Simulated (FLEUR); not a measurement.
**LaP: 5 runs along one coordinate**

System: LaP (Fm-3m, 2 atoms in the cell).
Method: Kohn-Sham DFT of a periodic cell, LDA, all-electron, no spin polarisation (FLEUR MaX-R8.1 (later development tree)).

The 5 runs differ only in the geometry, by an even scaling of the cell at fixed fractional positions. The structure derives from an entry of the Crystallography Open Database.

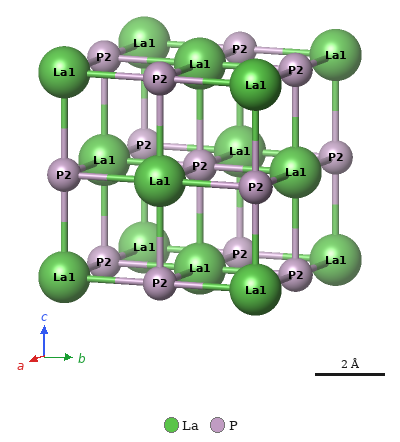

Figure 1. The structure of run 3 (ball-and-stick view of the cell 4 times as large as that of the calculation, set on its symmetry axes, seen slightly off an axis; atoms are numbered from 1 in the order of the input).

### Input of run 3
```
<?xml version="1.0" encoding="UTF-8" standalone="no"?>
<fleurInput fleurInputVersion="0.39">
   <comment>
      LaP                                                                                                 
   </comment>
   <calculationSetup>
      <cutoffs Kmax="4.47" Gmax="13.9" GmaxXC="13.9" numbands="0"/>
      <scfLoop itmax="60" minDistance="0.00001" maxIterBroyd="15" imix="Anderson" alpha="0.05" precondParam="0.0" spinf="2.0" sdNocoIR="T"/>
      <coreElectrons ctail="T" frcor="F" kcrel="0" coretail_lmax="0"/>
      <xcFunctional name="vwn" relativisticCorrections="F"/>
      <magnetism jspins="1"/>
      <soc l_soc="F" theta="0.0" phi="0.0" spav="F"/>
      <expertModes spex="0" secvar="F"/>
      <geometryOptimization l_f="F" forcealpha="1.0" forcemix="BFGS" epsdisp="0.00001" epsforce="0.00001"/>
      <ldaU l_linMix="F" mixParam="0.05" spinf="1.0"/>
   </calculationSetup>
   <cell>
      <bzIntegration valenceElectrons="22.0" mode="hist" fermiSmearingEnergy="0.00183747">
         <kPointListSelection listName="default-1"/>
         <!-- k-points included here -->
         <xi:include xmlns:xi="http://www.w3.org/2001/XInclude" href="kpts.xml"> </xi:include>
      </bzIntegration>
      <!-- symmetry operations included here -->
      <xi:include xmlns:xi="http://www.w3.org/2001/XInclude" href="sym.xml"> </xi:include>
      <bulkLattice scale="1.0000000000">
         <bravaisMatrix>
            <row-1>    0.0000000000000000     5.6927999503575002     5.6927999503575002</row-1>
            <row-2>    5.6927999503575002     0.0000000000000000     5.6927999503575002</row-2>
            <row-3>    5.6927999503575002     5.6927999503575002     0.0000000000000000</row-3>
         </bravaisMatrix>
      </bulkLattice>
   </cell>
   <atomSpecies>
      <species name="Lanthanum (La)" element="La" atomicNumber="57">
         <mtSphere radius="2.66" gridPoints="879" logIncrement="0.015"/>
         <atomicCutoffs lmax="10" lnonsphr="10"/>
         <electronConfig flipSpins="F">
            <coreConfig>(1s1/2) (2s1/2) (2p1/2) (2p3/2) (3s1/2) (3p1/2) (3p3/2) (4s1/2) (3d3/2) (3d5/2) (4p1/2) (4p3/2) (4d3/2) (4d5/2)</coreConfig>
            <valenceConfig>(5s1/2) (5p1/2) (5p3/2) (6s1/2) (5d3/2) (5d5/2)</valenceConfig>
            <stateOccupation state="(5d3/2)" spinUp="0.200000" spinDown="0.200000"/>
            <stateOccupation state="(5d5/2)" spinUp="0.300000" spinDown="0.300000"/>
         </electronConfig>
         <energyParameters s="6" p="5" d="5" f="4"/>
         <lo type="SCLO" l="0" n="5" eDeriv="0"/>
         <lo type="HELO" l="1" n="6" eDeriv="0"/>
         <lo type="HELO" l="1" n="6" eDeriv="1"/>
         <lo type="SCLO" l="2" n="5" eDeriv="2"/>
         <lo type="SCLO" l="3" n="4" eDeriv="2"/>
      </species>
      <species name="Phosphorous (P)" element="P" atomicNumber="15">
         <mtSphere radius="2.19" gridPoints="747" logIncrement="0.016"/>
         <atomicCutoffs lmax="9" lnonsphr="9"/>
         <electronConfig flipSpins="F">
            <coreConfig>(1s1/2) (2s1/2)</coreConfig>
            <valenceConfig>(2p1/2) (2p3/2) (3s1/2) (3p1/2) (3p3/2)</valenceConfig>
            <stateOccupation state="(3p1/2)" spinUp="0.500000" spinDown="0.500000"/>
            <stateOccupation state="(3p3/2)" spinUp="1.000000" spinDown="1.000000"/>
         </electronConfig>
         <energyParameters s="3" p="3" d="3" f="4"/>
         <lo type="SCLO" l="1" n="2" eDeriv="0"/>
         <lo type="SCLO" l="0" n="3" eDeriv="2"/>
         <lo type="SCLO" l="2" n="3" eDeriv="2"/>
         <lo type="SCLO" l="3" n="4" eDeriv="2"/>
      </species>
   </atomSpecies>
   <atomGroups>
      <atomGroup species="Lanthanum (La)">
         <relPos label="                   1">.0000000000 .0000000000 .0000000000</relPos>
         <force calculate="T" relaxXYZ="TTT"/>
      </atomGroup>
      <atomGroup species="Phosphorous (P)">
         <relPos label="                   2">1.000/2.000 1.000/2.000 1.000/2.000</relPos>
         <force calculate="T" relaxXYZ="TTT"/>
      </atomGroup>
   </atomGroups>
   <output dos="F" band="F" slice="F">
      <checks vchk="F" cdinf="F"/>
      <bandDOS minEnergy="-.5*Htr" maxEnergy="0.5*Htr" sigma="0.015" storeEVData="T"/>
      <vacuumDOS vacdos="F" integ="F" star="F" nstars="0" locx1="0.0" locy1="0.0" locx2="0.0" locy2="0.0" nstm="0" tworkf="0.0"/>
      <unfoldingBand unfoldBand="F" supercellX="1" supercellY="1" supercellZ="1"/>
      <plotting iplot="0" polar="F">
         <plot TwoD="T" vec1="  1.0  0.0  0.0" vec2="  0.0  1.0  0.0" vec3="  0.0  0.0  1.0" zero="  0.0  0.0  0.0" file="plot"/>
      </plotting>
      <chargeDensitySlicing numkpt="0" minEigenval="0.0" maxEigenval="0.0" nnne="0" pallst="F"/>
      <specialOutput eonly="F"/>
      <moessbauerParams electricFieldGradient="T" isomerShift="T" coreHyperfine="T" valenceHyperfine="T"/>
      <magneticCircularDichroism mcd="F" energyLo="-10.0" energyUp="0.0"/>
   </output>
  <!-- We include the file relax.xml here to enable relaxations (see documentation) -->
  <xi:include xmlns:xi="http://www.w3.org/2001/XInclude" href="relax.xml"> <xi:fallback/> </xi:include>
</fleurInput>
```

Command:
```bash
inpgen -f crystal.txt -profile fastHighL; fleur_MPI
```

Lattice vectors (Å) and fractional positions of run 3:
```
   0.000000    3.012500    3.012500
   3.012500    0.000000    3.012500
   3.012500    3.012500    0.000000
La  0.000000  0.000000  0.000000
P   0.500000  0.500000  0.500000
```

Run 4 has the same physical settings and fractional positions; its lattice vectors (Å) are:
```
   0.000000    3.052143    3.052143
   3.052143    0.000000    3.052143
   3.052143    3.052143    0.000000
```

### Results, with one run withheld

| run | volume per atom (Å³) | free energy per atom, from the lowest run given (meV) |
| --- | --- | --- |
| 1 | 25.699 | 2.22 |
| 2 | 26.245 | 0.00 |
| 3 | 27.339 | 12.09 |
| 4 | 28.432 | ? |
| 5 | 28.979 | 64.10 |

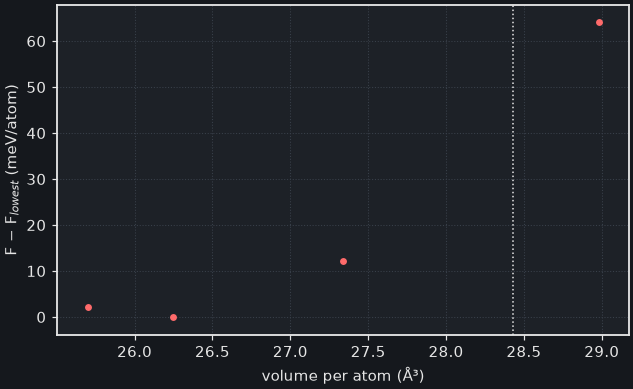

Figure 2. Free energy per atom of the runs given; the dotted line marks run 4.

What should run 4 give?

A quadratic polynomial in V^(−2/3) (the Birch–Murnaghan form), fitted to the 4 runs given, misses them by at most 0.01 meV per atom. With x = V^(−2/3) − 0.11106 Å⁻², it reads F = 6.4441 − 5495.6 x + 1.1611e+06 x² (meV per atom). At run 4 it gives 42.84 meV per atom, and the run itself gives 42.83. The fit has its minimum at 26.177 Å³ per atom, where V d²F/dV² gives 81.3 GPa: the bulk modulus at this level, since symmetry fixes the shape and the positions.

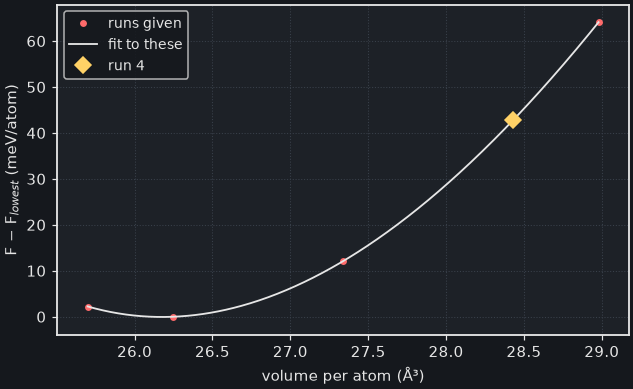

Figure 3. The fit and the withheld run.

### Output (run 4)
```
Welcome to FLEUR        (www.flapw.de)
      MaX-Release 8.1          (www.max-centre.eu)

 ========== k-point set info ==========
 Selected k-point list: default-1
 k-point list type: mesh
 8 x 8 x 8
 Number of k points: 29

 ------------Calculation Setup---------------------------
 Number of MPI-tasks      :            1
 Number of PE/node        :            1
 Number of OMP-threads    :            1
 Most efficient MPI parallelization for:
           1          29
 Additional eigenvalue parallelization possible
 Number of basis functions:          674
 Approximate size of matrices (H+S) per k-point:         0.007 GB
 --------------------------------------------------------

 Iteration:     1   Distance:       6.27868179 me/bohr^3

 Iteration:     2   Distance:       5.59911035 me/bohr^3

 Iteration:     3   Distance:       2.85974703 me/bohr^3

 Iteration:     4   Distance:       1.97813368 me/bohr^3

 Iteration:     5   Distance:       0.92229479 me/bohr^3

 Iteration:     6   Distance:       0.31592148 me/bohr^3

 Iteration:     7   Distance:       0.21435210 me/bohr^3

 Iteration:     8   Distance:       0.02058827 me/bohr^3

 Iteration:     9   Distance:       0.01521061 me/bohr^3

 Iteration:    10   Distance:       0.00147036 me/bohr^3

 Iteration:    11   Distance:       0.00106518 me/bohr^3

 Iteration:    12   Distance:       0.00016530 me/bohr^3

 Iteration:    13   Distance:       0.00002633 me/bohr^3

 Iteration:    14   Distance:       0.00002285 me/bohr^3

 Iteration:    15   Distance:       0.00000174 me/bohr^3

 ********************************************************************
 Run finished successfully
 Stop message:
   all done
 ********************************************************************
```

Run times: 5 timed runs behind this (LDA equation of state; inputs of 2 atoms) took 47 to 60 s of wall time each (median 56 s), on one thread of Arm Neoverse V2. The hosts were shared with other jobs.
